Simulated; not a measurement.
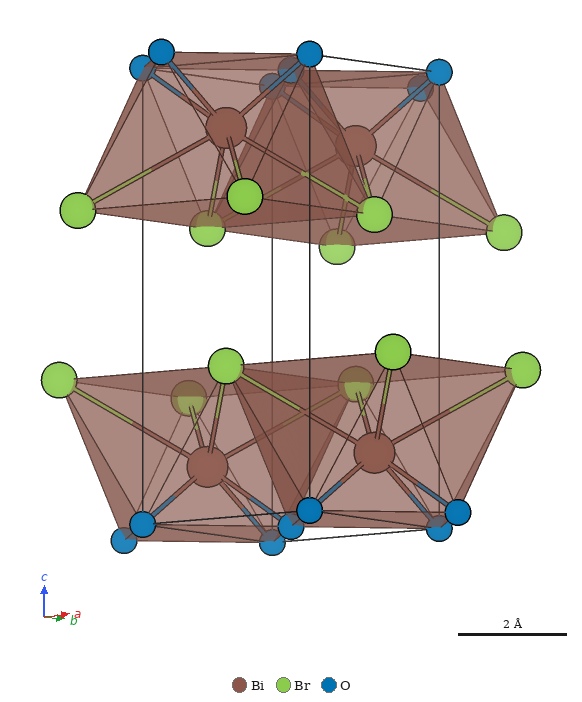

The input geometry (polyhedral view of the cell of the calculation, seen at an oblique angle; polyhedra are completed across the faces of the cell).

Run report: BiBrO, single-point calculation

BiBrO (6 atoms in the cell), computed with DFT, r2SCAN, plane waves, PAW, no spin polarisation.

The structure derives from an entry of the Crystallography Open Database.

Input file:
```yaml
crystal:
  lattice:
    - [3.9257398751, 0.0, 0.0]
    - [0.0, 3.9257398751, 0.0]
    - [0.0, 0.0, 8.5261071526]
  atoms:
    - { symbol: Bi, position: [0.0, 0.5, 0.1462333554] }
    - { symbol: Bi, position: [0.5, 0.0, 0.8537666446] }
    - { symbol: Br, position: [0.0, 0.5, 0.6682767935] }
    - { symbol: Br, position: [0.5, 0.0, 0.3317232065] }
    - { symbol: O, position: [0.0, 0.0, 0.0] }
    - { symbol: O, position: [0.5, 0.5, 0.0] }
basis:
  ecutwfc: 500
kpoints:
  mp_grid: { grid: [5, 5, 3] }
hamiltonian:
  xc: r2scan
scf:
  occupations: { method: gaussian, width: 0.02 }
  mixing: { algorithm: anderson, beta: 0.1, ndim: 16 }
output:
  forces: true
  eigenvalues: true
  stress: true
```

Launch command:
```bash
dft run input.yaml --threads 1 --pin off --max-ram 2560MiB --backend cpu --events-out ev --progress --plain --runs-dir out
```

Log:
```
Engine: dft, x86_64-unknown-linux-gnu
Pseudopotentials: kind: paw
Pseudopotential: Bi, paw, valence charge 15, recommended cutoff 500 eV (meta_gga), Bi.paw
Pseudopotential: Br, paw, valence charge 7, recommended cutoff 500 eV (meta_gga), Br.paw
Pseudopotential: O, paw, valence charge 6, recommended cutoff 500 eV (meta_gga), O.paw
Functional definition: r2SCAN
  parameter k0 = 0.174
  parameter k1 = 0.065
  parameter a1 = 4.9479
  exchange = r2scan_x(k0 = k0, k1 = k1, a1 = a1)
  correlation = r2scan_c
Crystal: 6 atoms, lattice volume = 131.400 Å³
Basis set: ecut = 500 eV, 3335 PW (Γ), exchange–correlation on 120×120×256 points (64 copies of the dense FFT grid, shifted against one another)
Bands: 34, of which v1, the nominal top of the filled ones, is band 28 counted from 1 (27 counted from 0)
Symmetry: 16 space group operations
Space group: P4/nmm (ITA 129), of the structure as read, at distance tolerance 5.1e-5 Å
k-points: 12 of 75
Non-local potential: Bi, projectors of the file, l = 0: 2, l = 1: 2, l = 2: 2, l = 3: 2
Non-local potential: Br, projectors of the file, l = 0: 2, l = 1: 2, l = 2: 2
Non-local potential: O, projectors of the file, l = 0: 2, l = 1: 2, l = 2: 1
PAW form: soft (Blöchl's): semilocal exchange-correlation on the pseudo side does not see the compensation charge
PAW frozen core: Bi, regenerated for the run's functional (the file was generated under x = pbe(κ = 0.804, μ = 0.2195149727645171), c = pbe(β = 0.06672455060314922))
PAW frozen core: Br, regenerated for the run's functional (the file was generated under x = pbe(κ = 0.804, μ = 0.2195149727645171), c = pbe(β = 0.06672455060314922))
PAW frozen core: O, regenerated for the run's functional (the file was generated under x = pbe(κ = 0.804, μ = 0.2195149727645171), c = pbe(β = 0.06672455060314922))
PAW one-centre angular grid: Bi, 590 points (default); XC on 160 Gauss nodes
PAW one-centre angular grid: Br, 302 points (default); XC on 160 Gauss nodes
PAW one-centre angular grid: O, 302 points (default); XC on 160 Gauss nodes
Initial density: superposition of atomic densities (neutral atoms: chi_scale 0, normalization atom), corrected by the library's trained network
Initial wavefunctions: pseudopotential atomic-orbital guess
Functional: x = r2scan, c = r2scan; τ floored in thin density (d = 2e-4 eV/Å³)
SCF iter   1: F=—  HF=-31547.182179 eV  |F-HF|=—  |Δ(HF+E_count)|=         —  Δρ=6.25e-3  dr2=6.64e-2  dr2_τ=1.20e-1  ethr=1.77e-3  ⟨swp⟩=6.9  Hψ=1820  notcnv=0
preconditioner: auto → none  [insulator: Δε(μ)=2.727 eV  Ē_g=17.292 eV  σ=0.020 eV  W_gap=1.00  n_scr=30 (ndim 16)  ℏωp=24.2 eV  f_vac=0.046  D(μ)=0.00/eV (n_scr^D=0)  ε∞_Penn≈3.0]
SCF iter   2: F=—  HF=-31547.253920 eV  |F-HF|=—  |Δ(HF+E_count)|=   7.17e-2  Δρ=5.85e-3  dr2=5.22e-2  dr2_τ=9.39e-4  ethr=1.19e-4  ⟨swp⟩=2.0  Hψ=768  notcnv=0  defer=21  κ⁻¹=1.0e0(r=1)
SCF iter   3: F=—  HF=-31547.247158 eV  |F-HF|=—  |Δ(HF+E_count)|=   6.76e-3  Δρ=3.82e-3  dr2=1.58e-2  dr2_τ=1.15e-3  ethr=9.33e-5  ⟨swp⟩=2.0  Hψ=579  notcnv=0  defer=9  κ⁻¹=7.3e-2(r=2)
automatic band count: iteration 3 solves 33 bands in place of 34: the levels show a gap, and the empty bands left out lie too high to hold charge; the band table lists the bands solved (type scf.n_extra_bands for more)
SCF iter   4: F=—  HF=-31547.246553 eV  |F-HF|=—  |Δ(HF+E_count)|=   6.05e-4  Δρ=3.04e-3  dr2=5.79e-3  dr2_τ=4.54e-4  ethr=2.82e-5  ⟨swp⟩=2.0  Hψ=582  notcnv=0  defer=9  κ⁻¹=1.8e-3(r=3)
SCF iter   5: F=—  HF=-31547.246630 eV  |F-HF|=—  |Δ(HF+E_count)|=   7.74e-5  Δρ=2.18e-3  dr2=2.42e-3  dr2_τ=2.41e-4  ethr=1.03e-5  ⟨swp⟩=1.0  Hψ=387  notcnv=0  defer=9  κ⁻¹=4.7e-4(r=4)
SCF iter   6: F=—  HF=-31547.246841 eV  |F-HF|=—  |Δ(HF+E_count)|=   2.10e-4  Δρ=1.24e-3  dr2=9.18e-4  dr2_τ=8.12e-5  ethr=4.32e-6  ⟨swp⟩=1.3  Hψ=391  notcnv=0  defer=9  κ⁻¹=8.3e-5(r=5)
SCF iter   7: F=—  HF=-31547.246935 eV  |F-HF|=—  |Δ(HF+E_count)|=   9.47e-5  Δρ=2.66e-4  dr2=6.73e-5  dr2_τ=2.56e-6  ethr=1.64e-6  ⟨swp⟩=2.0  Hψ=555  notcnv=0  defer=9  κ⁻¹=6.8e-7(r=6)
SCF iter   8: F=—  HF=-31547.246882 eV  |F-HF|=—  |Δ(HF+E_count)|=   5.31e-5  Δρ=2.39e-4  dr2=3.87e-5  dr2_τ=2.57e-6  ethr=1.20e-7  ⟨swp⟩=2.0  Hψ=569  notcnv=0  defer=9  κ⁻¹=6.5e-7(r=7)
SCF iter   9: F=—  HF=-31547.246886 eV  |F-HF|=—  |Δ(HF+E_count)|=   3.67e-6  Δρ=8.81e-5  dr2=9.02e-6  dr2_τ=5.04e-7  ethr=6.92e-8  ⟨swp⟩=2.3  Hψ=620  notcnv=0  defer=9  κ⁻¹=2.8e-7(r=8)
SCF iter  10: F=—  HF=-31547.246886 eV  |F-HF|=—  |Δ(HF+E_count)|=   1.56e-7  Δρ=5.95e-5  dr2=2.74e-6  dr2_τ=1.90e-7  ethr=1.61e-8  ⟨swp⟩=2.0  Hψ=534  notcnv=0  defer=9  κ⁻¹=1.5e-7(r=9)
SCF iter  11: F=—  HF=-31547.246887 eV  |F-HF|=—  |Δ(HF+E_count)|=   4.84e-7  Δρ=3.03e-5  dr2=5.81e-7  dr2_τ=4.88e-8  ethr=4.88e-9  ⟨swp⟩=2.8  Hψ=601  notcnv=0  defer=9  κ⁻¹=6.7e-8(r=10)
SCF iter  12: F=-31547.246887 eV  HF=-31547.246887 eV  |F-HF|=1.04e-8  |Δ(HF+E_count)|=   1.07e-7  Δρ=1.02e-5  dr2=6.49e-8  dr2_τ=6.04e-9  ethr=1.79e-10  ⟨swp⟩=8.0  Hψ=1983  notcnv=0
SCF 1 converged in 12 iterations: F = -31547.246887 eV  dr2 = 6.49e-8
  greatest PAW one-centre occupation: 0.990 electrons in one spin orbital (limit 2), on the Bi atom at site 1 (counted from 0), in its partial waves of l = 2
```

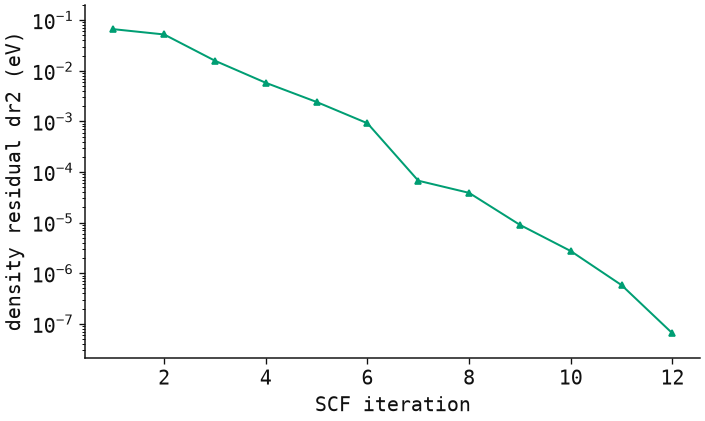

Convergence of the self-consistent field: density residual dr2 against the SCF iteration. The residual falls at every step.

```
SCF converged after 12 iterations
Stability not checked: this state was not tested for a lower state beside it, because the mixer in use, unlike msr1, does not test its closes by its own steps (another_mixer; see scf.mixing.algorithm and scf.lower_state_search)
Free energy (F): -31547.246887 eV
Harris-Foulkes:  -31547.246887 eV  (|F-HF|=1.04e-8)
Internal energy: -31547.246887 eV  (E = F + TS)
E sigma→0 (E₀):  -31547.246887 eV
Fermi energy:    7.723934 eV
--- Per-component energies (eV) ---
  E_band       = -310.290873
  E_kinetic    = 1220.178099
  E_local      = -6068.589846  (includes V_loc(G=0)·N_el)
  E_nonlocal   = 1366.542317
  E_hartree    = 2284.001965
  E_xc         = -932.726933
  E_vxc        = -755.335372  (∫ρ·V_xc dr)
  E_paw        = -26237.139345  (= ΣΔE_a)
  E_vpaw       = -686.856403  (= ΣTr[D̂ρ^β])
  E_aug_tail   = 0.001404  (compensation charges beyond the density's cutoff)
  E_vtau       = 45.770921  (kinetic-family band-sum trace: ∫τ·v_τ [+ j·A + Jᵃ·Aᵃ] dr)
  E_ewald      = -3180.885374
  E_core_change = 1.370825  (= ΣΔE_core)
  E_smearing   = -0.000000  (= −TS)
  E_closure    = -0.000000  (closes the sum)
  Σ components = -31547.246887   (vs F -31547.246887, Δ=0.00e0)
--- Forces (eV/Å), atoms counted from 1 ---
  atom   1  Bi     0.00000000     0.00000000     0.00163769
  atom   2  Bi     0.00000000     0.00000000    -0.00163769
  atom   3  Br     0.00000000     0.00000000     0.00149826
  atom   4  Br     0.00000000     0.00000000    -0.00149826
  atom   5  O      0.00000000     0.00000000     0.00000000
  atom   6  O      0.00000000     0.00000000     0.00000000
  max |Σ_I F_I| component: 5.57e-17 eV/Å
--- Stress (GPa, compression-positive) ---
        0.005592       0.000000       0.000000
        0.000000       0.005592       0.000000
        0.000000       0.000000       0.016982
  P = ⅓ Tr σ = 0.0094 GPa (0.094 kbar)
--- Band table (eV; the first three rows and the last of 12) ---
  k-point 0: bands = ["-16.6057", "-16.3756", "-16.3756", "-16.3697", "-16.3675", "-16.3393", "-16.3223", "-16.3075", "-16.3075", "-16.2954", "-13.2108", "-10.8071", "-7.4961", "-7.4449", "-3.2107", "-0.9556", "1.6041", "1.6041", "4.3774", "4.5418", "4.5418", "4.9671", "5.3274", "5.5706", "5.5706", "5.6002", "5.6002", "5.7643", "9.1571", "9.9342", "11.8164", "11.8164", "13.5415"]
  k-point 1: bands = ["-16.6057", "-16.3756", "-16.3756", "-16.3697", "-16.3675", "-16.3393", "-16.3223", "-16.3075", "-16.3075", "-16.2954", "-13.2105", "-10.8071", "-7.6205", "-7.3107", "-3.2275", "-0.9550", "1.6071", "1.6071", "4.3773", "4.5290", "4.5290", "4.7802", "5.3732", "5.3732", "5.3902", "5.8286", "5.8286", "6.0773", "9.0602", "9.5773", "11.7268", "11.7268", "13.6022"]
  k-point 2: bands = ["-16.5922", "-16.3804", "-16.3749", "-16.3729", "-16.3538", "-16.3444", "-16.3372", "-16.3314", "-16.3007", "-16.2983", "-12.9458", "-10.9778", "-7.3809", "-7.3222", "-3.3654", "-1.4830", "1.6880", "1.8621", "3.6333", "4.2436", "4.2444", "4.4134", "4.7703", "5.6774", "5.7139", "5.8932", "6.0017", "6.0883", "10.3262", "10.6979", "11.2194", "11.6959", "12.4532"]
  k-point 11: bands = ["-16.5816", "-16.5631", "-16.3549", "-16.3504", "-16.3172", "-16.3158", "-16.3118", "-16.3083", "-16.3070", "-16.3019", "-11.7691", "-11.5117", "-6.9646", "-6.9363", "-3.7327", "-3.4545", "1.5482", "2.0109", "2.8466", "3.7780", "3.8898", "4.5639", "4.7379", "4.8585", "5.1055", "5.2724", "5.6298", "5.6645", "10.2617", "10.9224", "11.8849", "12.4255", "12.7442"]
```

Results in brief:

- outcome: converged
- space group (tolerance 0.01 Å): P4/nmm (129)
- electrons treated: 56
- free energy: −31547.2469 eV
- Fermi energy: 7.724 eV
- gap on the k-point mesh: 2.67 eV
- pressure: 0.01 GPa
- largest force (length of the vector): 0.002 eV/Å
- hardware: 1 thread of Intel Xeon (Sapphire Rapids), 192 GiB of memory available, shared host
- wall time: 12 s
- peak memory: 0.69 GiB

Settings chosen away from the usual ones: kpoints.mp_grid.grid set to [5, 5, 3] (from [6, 6, 4]); scf.mixing.algorithm set to anderson; scf.mixing.beta set to 0.1; scf.mixing.ndim set to 16. These settings are looser than, or depart from, a standard set-up, so the numbers are not reference values for this system. Spin–orbit coupling is left out, which matters for Bi.
